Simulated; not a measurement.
# Relaxation around Ru on the Mg site in MgB₂C₂

Ru on the Mg site in MgB₂C₂, a crystal with space group Pnnm: neutral, in a supercell of 60 atoms. The atoms were relaxed with PBEsol.

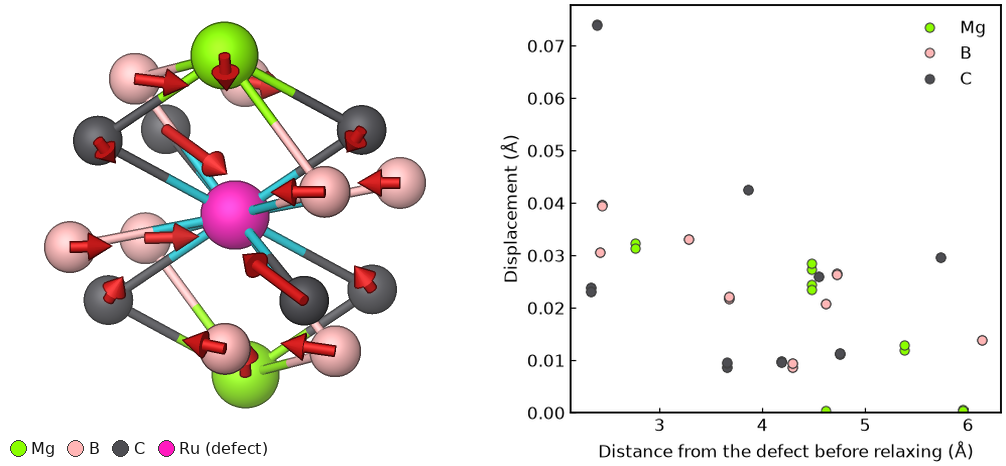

Left: the surroundings of the defect before relaxing, with arrows 20 times as long as the displacements. Right: how far each other atom moves.

The nearest neighbours of the Ru atom are six C and six B. Their distance from it shrinks from 2.39 to 2.36 Å on average. The largest displacement of another atom is 0.07 Å; beyond 4.1 Å, half the shortest distance between a defect and its periodic image, no atom moves by more than 0.03 Å.

Cost of the run (relaxation of atoms, PBEsol, Mg11B24RuC24, 60 atoms, k-mesh 1×1×1, cutoff 420 eV): 20 s of wall time on 4 threads of Arm Neoverse V2, shared host.
